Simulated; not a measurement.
# Phonon dispersion of TlBi₂

TlBi₂ in the hexagonal space group P6/mmm; a = 5.626 Å and c = 3.345 Å. The plot shows phonons computed with PBEsol from force constants that density-functional perturbation theory gave on 3 × 3 × 3 wavevectors (a plane-wave cutoff of 420 eV and 6 × 6 × 9 k-points), at the computed lattice constants.

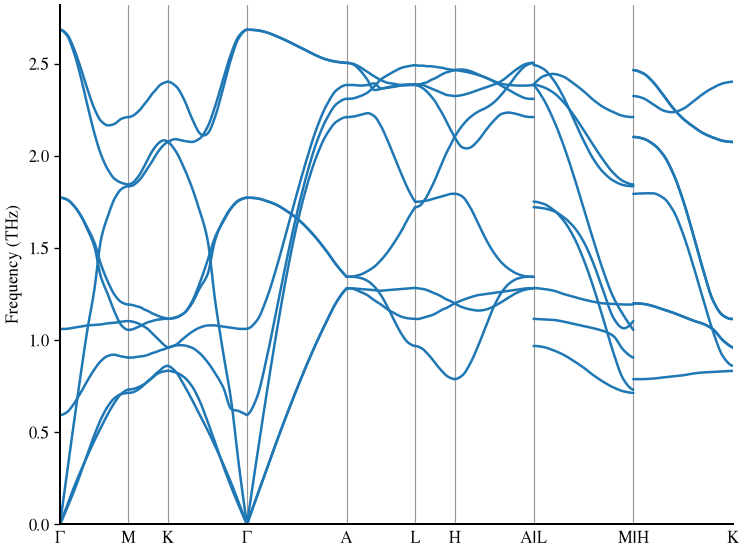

## Read from the plot

1. Which of the acoustic branches coincide along a line from Γ?
2. How many atoms does the primitive cell hold, judging by the number of branches?
3. What is the highest frequency on the path, in THz and in cm⁻¹?

## Answers

1. Along Γ–A, for example, the two lowest branches coincide: they are the transverse acoustic pair, which reaches 1.28 THz at A.
2. Three: there are 9 branches, three for each atom.
3. 2.68 THz, which is 89.5 cm⁻¹.

Cost of the run (DFPT phonons and electron-phonon coupling, PBEsol, TlBi2, 3 atoms, k-mesh 6×6×9, cutoff 420 eV, q-mesh 3×3×3, dense mesh 8×8×12): 4.1 min of wall time on 8 threads of Arm Neoverse V2, shared host.
